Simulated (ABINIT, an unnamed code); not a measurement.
# CaO (Lime): Bethe-Salpeter spectra with ABINIT, part 3 of 3

Aim: the absorption spectrum of CaO (Lime) with electron-hole interaction, and what each part of the kernel does.

ABINIT 10.8.3 and the unnamed code; PBE and many-body steps on it, plane waves. Known limits of the many-body steps: not at the basis limit; bindings not settled in the k mesh.

So far. Step 9 (Dielectric constant by perturbation theory): The field response gives a mean ε∞ of 3.79, which the model screening below takes as its input. Step 11 (Empty states on the mesh, 8×8×8 mesh, 22 bands): On this mesh the gap is 3.692 eV.

### Step 13. Empty states on the mesh, 12×12×12 mesh, 22 bands

This step: DFT, PBE, plane waves, norm-conserving pseudopotentials.

The input, run.abi:

```
acell 3*1.0 Angstrom
rprim 
  -0.000000000000 2.406500000000 2.406500000000
  2.406500000000 -0.000000000000 2.406500000000
  2.406500000000 2.406500000000 -0.000000000000
ntypat 2
znucl 20 8
natom 2
typat 1 2
xred 
  0.000000000000 0.000000000000 0.000000000000
  0.500000000000 0.500000000000 0.500000000000
pp_dirpath "pseudos"
pseudos "Ca.upf, O.upf"
ecut 36
ngkpt 12 12 12
nshiftk 1
shiftk 0.11 0.21 0.31
kptopt 3
chksymbreak 0
iscf -2
irdden 1
istwfk *1
nband 22
nbdbuf 4
tolwfr 1e-09
nstep 60
prtvol 0
indata_prefix "in"
outdata_prefix "out"
tmpdata_prefix "tmp"
```

On the command line:

```bash
OMP_NUM_THREADS=1 mpirun -n 8 abinit run.abi > log
```

Numbers of over 12 decimals in the logs are rounded to 6 here.

What it wrote:

```text
.Version 10.8.3 of ABINIT. v10.8.2 released Aug 2026.

 Symmetries : space group Fm -3 m (#225); Bravais cF (face-center cubic)
[... echo of the input left out ...]
== DATASET  1 ==================================================================
-   mpi_nproc: 8, omp_nthreads: 1 (-1 if OMP is not activated)

--- !DatasetInfo
iteration_state: {dtset: 1, }
dimensions: {natom: 2, nkpt: 1728, mband: 22, nsppol: 1, nspinor: 1, nspden: 1, mpw: 1964, }
cutoff_energies: {ecut:  36.0, pawecutdg:  -1.0, }
[...]
-1.19835   -0.49157   -0.49136   -0.49133   -0.38191    0.18525    0.18587    0.18599
   0.36026    0.41463    0.41532    0.41550    0.46997    0.47040    0.73804    1.00631
   1.00665    1.00804    1.17800    1.18973    1.19373    1.21252
 prteigrs : prtvol=0 or 1, do not print more k-points.

== END DATASET(S) ==============================================================
================================================================================

 -outvars: echo values of variables after computation  --------
            nband          22
             nkpt        1728
          spgroup         225
 [... the other variables as echoed above ...]

 Calculation completed.
```

This step gave:

```yaml
gap: 3.676 eV
k_of_the_valence_top: 0.0092, 0.0175, 0.0258
k_of_the_conduction_bottom: 0.0092, -0.4825, -0.4742
least_direct_gap: 4.049 eV
k_points_computed: 1728
lowest_point_of_the_top_converged_band_above_the_valence_top: 18.32 eV
```

On this mesh the gap is 3.676 eV.

### Step 14. Denser, shifted k mesh (12×12×12)

This step: Bethe-Salpeter equation on PBE with a scissors shift, plane waves, norm-conserving pseudopotentials.

run.abi, as its differences from that of step 13:

```diff
@@ -20,10 +20,23 @@
 chksymbreak 0
-iscf -2
+istwfk *1
+occopt 1
+irdwfk 1
+optdriver 99
+bs_calctype 1
+mbpt_sciss 2.173 eV
+bs_loband 7
+nband 10
+bs_exchange_term 1
+bs_coulomb_term 21
+bs_coupling 0
+bs_algorithm 2
+bs_freq_mesh 0 12 0.1 eV
+zcut 0.15 eV
+ecuteps 3
+ecutwfn 18
+inclvkb 2
+mdf_epsinf 3.79
 irdden 1
-istwfk *1
-nband 22
-nbdbuf 4
-tolwfr 1e-09
-nstep 60
-prtvol 0
+bs_haydock_niter 300
+bs_haydock_tol -0.02 0
 indata_prefix "in"
```

What it wrote:

```text
.Version 10.8.3 of ABINIT. v10.8.2 released Aug 2026.

 Symmetries : space group Fm -3 m (#225); Bravais cF (face-center cubic)
[... echo of the input left out ...]
== DATASET  1 ==================================================================
-   mpi_nproc: 8, omp_nthreads: 1 (-1 if OMP is not activated)

--- !DatasetInfo
iteration_state: {dtset: 1, }
dimensions: {natom: 2, nkpt: 1728, mband: 10, nsppol: 1, nspinor: 1, nspden: 1, mpw: 700, }
cutoff_energies: {ecut:  18.0, pawecutdg:  -1.0, }
[...]
0.1000   2.2470   0.0010   1.9270   0.0004   2.1037   0.0007
   0.2000   2.2480   0.0020   1.9274   0.0008   2.1044   0.0013
[...]
0.8000   2.2686   0.0084   1.9353   0.0032   2.1178   0.0055
   0.9000   2.2745   0.0096   1.9376   0.0036   2.1217   0.0062

== END DATASET(S) ==============================================================
================================================================================

 -outvars: echo values of variables after computation  --------
           etotal      0.0000000000E+00
            nband          10
             nkpt        1728
          spgroup         225
 [... the other variables as echoed above ...]

 Calculation completed.
```

Numbers from this step:

- direct gap of the transition levels: 6.221 eV
- transitions in the window: 6912
- Coulomb term of one mesh cell: 0.2965 eV

The ε₂ has structure finer than the step of the table below, so its rows give means over 1 eV, whole bins alone (the curve runs from 0 to 11.9 eV). Peaks (eV: height): BSE 5.8: 4.28, 6.8: 3.68; no electron-hole interaction 8.2: 2.92, 10.4: 3.28; Kohn-Sham, no shift 6.0: 2.91, 8.2: 3.29.

Mean over the three Cartesian directions of q; broadening 0.15 eV; transition window only. Limits: finite bands, cutoff and mesh; exciton not shown settled in the k mesh. The ε₂ by photon energy; means over each step:

| photon energy (eV) | BSE | no electron-hole interaction | Kohn-Sham, no shift |
| --- | --- | --- | --- |
| 1 | 0.00704 | 0.00407 | 0.0110 |
| 2 | 0.0163 | 0.00898 | 0.0276 |
| 3 | 0.0322 | 0.0161 | 0.0701 |
| 4 | 0.0714 | 0.0290 | 0.596 |
| 5 | 0.320 | 0.0617 | 1.99 |
| 6 | 2.75 | 0.393 | 2.76 |
| 7 | 3.26 | 1.81 | 2.57 |
| 8 | 2.73 | 2.70 | 2.96 |
| 9 | 2.10 | 2.58 | 1.28 |
| 10 | 0.941 | 2.88 | 0.121 |
| 11 | 0.195 | 1.77 | 0.0464 |

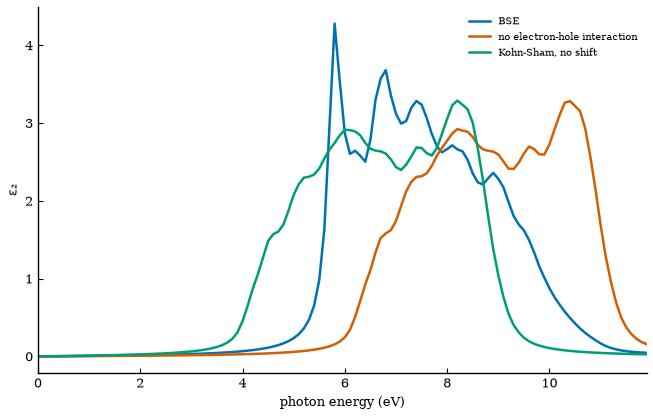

ε₂ against photon energy.

### Step 15. Screening cutoff above the file's

run.abi, as its differences from that of step 14:

```diff
@@ -15,6 +15,6 @@
 ecut 36
-ngkpt 12 12 12
+ngkpt 6 6 6
 nshiftk 1
-shiftk 0.11 0.21 0.31
-kptopt 3
+shiftk 0 0 0
+kptopt 1
 chksymbreak 0
@@ -29,14 +29,11 @@
 bs_exchange_term 1
-bs_coulomb_term 21
+bs_coulomb_term 11
 bs_coupling 0
-bs_algorithm 2
-bs_freq_mesh 0 12 0.1 eV
+bs_algorithm 1
+bs_freq_mesh 0 9 0.05 eV
 zcut 0.15 eV
-ecuteps 3
+ecuteps 26.4
 ecutwfn 18
 inclvkb 2
-mdf_epsinf 3.79
-irdden 1
-bs_haydock_niter 300
-bs_haydock_tol -0.02 0
+irdscr 1
 indata_prefix "in"
```

What it wrote:

```text
.Version 10.8.3 of ABINIT. v10.8.2 released Aug 2026.

 Symmetries : space group Fm -3 m (#225); Bravais cF (face-center cubic)
[... echo of the input left out ...]
== DATASET  1 ==================================================================
-   mpi_nproc: 8, omp_nthreads: 1 (-1 if OMP is not activated)

--- !DatasetInfo
iteration_state: {dtset: 1, }
dimensions: {natom: 2, nkpt: 16, mband: 10, nsppol: 1, nspinor: 1, nspden: 1, mpw: 701, }
cutoff_energies: {ecut:  18.0, pawecutdg:  -1.0, }
electrons: {nelect:   1.60000000E+01, charge:   0.00000000E+00, occopt:   1.00000000E+00, tsmear:   1.00000000E-02, }

 Exciton: Calculation of dielectric properties by solving the Bethe-Salpeter equation
 in frequency domain and reciprocal space on a transitions basis set.
 Based on a program developed by L. Reining, V. Olevano, F. Sottile,
 S. Albrecht, and G. Onida. Incorporated in ABINIT by M. Giantomassi.

.Using double precision arithmetic ; gwpc =  8

[... cell and pseudopotentials left out ...]
--------------------------------------------------------------------------------

 ==== K-mesh for the wavefunctions ====
 Number of points in the irreducible wedge :    16
[... list of points left out ...]
 Together with 48 symmetry operations and time-reversal symmetry
 yields   216 points in the full Brillouin Zone.

 ==== Q-mesh for the screening function ====
 Number of points in the irreducible wedge :    16
[... list of points left out ...]
 Together with 48 symmetry operations and time-reversal symmetry
 yields   216 points in the full Brillouin Zone.

 vcoul_init : cutoff-mode = AUXILIARY_FUNCTION
 q-points for optical limit:   1
     1)      0.000010    0.000020    0.000030
 setmesh: FFT mesh size selected  =    24x   24x   24
[...]
average of density, n =  0.085008
 r_s =    1.4109
 omega_plasma =   28.1245 [eV]

. Writing resonant excitonic Hamiltonian on file out_BSR; file size=   0.01 [Gb].
 Direct diagonalization of the resonant excitonic Hamiltonian, Matrix size= 864
. Using LAPACK sequential version.
 Excitonic eigenvalues in eV up to n=   32
   5.53840   5.53977   5.54017   5.54169   5.57531   5.57645   5.98644   5.98801
   6.00391   6.00734   6.00741   6.00983   6.04668   6.04678   6.04757   6.05356
   6.05420   6.05424   6.23785   6.23805   6.54355   6.54806   6.55163   6.57503
   6.57604   6.57837   6.61240   6.61454   6.61551   6.62343   6.62442   6.62486

 First excitonic eigenvalue=    5.54 [eV]
 Last  excitonic eigenvalue=   11.10 [eV]

 GW  direct gap       6.21  0.00 [eV]
 EXC direct gap       5.54  0.00 [eV]
 EXC binding energy   0.67  0.00 [eV]

 Excitonic eigenvalues up to the GW energy gap [eV]
  1 (  5.54  0.00)
  2 (  5.54  0.00)
  3 (  5.54  0.00)
[...]
17 (  6.05  0.00)
 18 (  6.05  0.00)

 Macroscopic dielectric function:
 omega [eV] <KS_RPA_nlf>  <GW_RPA_nlf>  <BSE>
   0.0000   2.2391   0.0000   1.9195   0.0000   2.0719   0.0000
   0.0500   2.2392   0.0005   1.9195   0.0002   2.0720   0.0003
   0.1000   2.2394   0.0010   1.9196   0.0004   2.0721   0.0006
[...]
0.4000   2.2446   0.0041   1.9216   0.0016   2.0753   0.0025
   0.4500   2.2460   0.0047   1.9222   0.0018   2.0762   0.0029

 Writing KS-RPA macroscopic dielectric function without local fields to file: out_RPA_NLF_MDF
 Writing GW-RPA macroscopic dielectric function without local fields to file: out_GW_NLF_MDF
 Writing EXC Macroscopic dielectric function to file: out_EXC_MDF

== END DATASET(S) ==============================================================
================================================================================

 -outvars: echo values of variables after computation  --------
           etotal      0.0000000000E+00
            nband          10
             nkpt          16
          spgroup         225
 [... the other variables as echoed above ...]

 Calculation completed.
```

The run ended normally, though the input holds a fault or crude settings.

The fault put into this input: screening cutoff above the file's.

### Step 16. The runs together

| run | mesh | transitions | broadening (eV) | direct gap (eV) | lowest state (eV) | binding (eV) | mesh cell's term (eV) | tallest peak (eV) | height |
| --- | --- | --- | --- | --- | --- | --- | --- | --- | --- |
| excitons | 6×6×6 | 1944 | 0.15 | 6.209 | 5.534 | 0.676 | 0.630 | 7.30 | 6.99 |
| triplet (no exchange term) | 6×6×6 | 1944 | 0.15 | 6.209 | 5.523 | 0.686 | 0.630 | - | - |
| beyond Tamm-Dancoff | 6×6×6 | 864 | 0.15 | 6.209 | 5.540 | 0.669 | 0.630 | 7.30 | 6.10 |
| RPA with local fields (no direct term) | 6×6×6 | 1944 | 0.15 | 6.209 | - | - | - | 9.50 | 4.55 |
| model screening | 6×6×6 | 1944 | 0.15 | 6.209 | - | - | 0.593 | 7.30 | 7.11 |
| denser, shifted k mesh (8×8×8) | 8×8×8 | 6144 | 0.15 | 6.236 | - | - | 0.445 | 6.50 | 5.12 |
| denser, shifted k mesh (12×12×12) | 12×12×12 | 6912 | 0.15 | 6.221 | - | - | 0.297 | 5.80 | 4.28 |

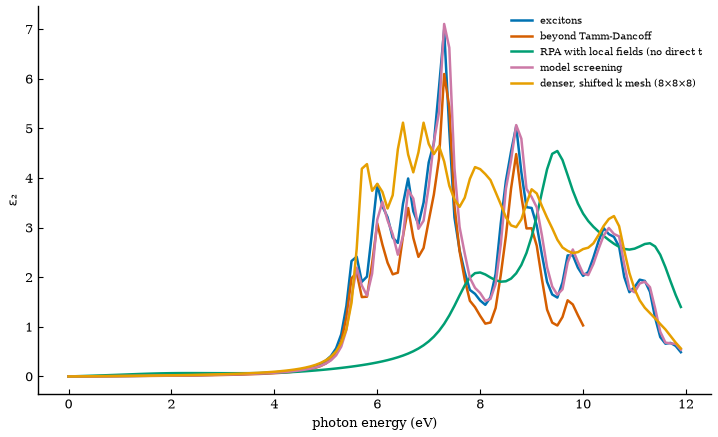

The spectra of the runs.

### Step 17. Outcome

```yaml
excitons: lowest state 5.534 eV (not settled in the k mesh)
triplet_no_exchange_term: lowest state 5.523 eV (not settled in the k mesh)
beyond_tamm_dancoff: lowest state 5.540 eV (not settled in the k mesh)
rpa_with_local_fields_no_direct_term: tallest peak 9.5 eV
model_screening: tallest peak 7.3 eV
denser_shifted_k_mesh_8x8x8: tallest peak 6.5 eV
denser_shifted_k_mesh_12x12x12: tallest peak 5.8 eV
```

What this shows: On the 6×6×6 mesh the lowest exciton lies at 5.534 eV, 0.676 eV below the direct gap; one cell of the mesh carries a screened Coulomb term of 0.63 eV, so this binding is not shown settled. Triplet (no exchange term), against «excitons (6×6×6)»: the lowest state moves by −0.010 eV (keys changed: bs_exchange_term and bs_freq_mesh). Triplets are dark. Beyond Tamm-Dancoff, against «excitons (6×6×6)»: the lowest state moves by +0.006 eV (keys changed: bs_loband, nband, bs_coupling and bs_freq_mesh). RPA with local fields (no direct term), against «excitons (6×6×6)»: the tallest peak goes from 7.30 eV to 9.50 eV (keys changed: bs_coulomb_term, bs_algorithm, bs_haydock_niter and bs_haydock_tol). Model screening, against «excitons (6×6×6)»: the tallest peak stays (keys changed: bs_coulomb_term, bs_algorithm, irdscr, mdf_epsinf, irdden, bs_haydock_niter and bs_haydock_tol). Denser, shifted k mesh (8×8×8), against «model screening (6×6×6)»: the tallest peak goes from 7.30 eV to 6.50 eV (keys changed: ngkpt, shiftk, kptopt, nband, ecuteps and the band window). Denser, shifted k mesh (12×12×12), against «denser, shifted k mesh (8×8×8)»: the tallest peak goes from 6.50 eV to 5.80 eV (keys changed: ngkpt, bs_loband, nband and the band window). For «beyond Tamm-Dancoff» the program prints the energy to 0.01 eV alone, so further digits and smaller shifts mean nothing. A rigid shift treats all transitions alike. In the G0W0 table the openings from the upper filled bands to the empty bands at the same k run from +1.53 to +3.13 eV (median +2.82), where the shift is +2.17 eV, so peaks stand off by such differences. Lines within a few meV of each other can be one level split by numerical noise, or distinct levels. Screening is static and electronic alone, and only transitions inside the band window count.

[Paths, hosts, dates, memory and timing lines, banners, echoed tables and standing remarks are left out of the program output.]

[Logs are printed without paths, hosts, clocks, repeated set-up lines and the standing remarks that a program may print on its own settings, such as how far it seeks lower states.]

[Runs of the session that timed out or met a known fault of the program may be left out.]

[Hosts, paths, dates, database ids (printed as entryN), source tags and the programs' standing remarks are cut or masked in the printed files.]

[G0W0 gaps are taken among the corrected bands and points alone; a level outside them can change the order at an edge.]

[Where the unnamed code stands beside ABINIT at settings called matched, ABINIT's density can come from a denser mesh and the files from another edition; pairs whose starting gaps differed by over 0.03 eV were left out, so agreement reads better than it is.]
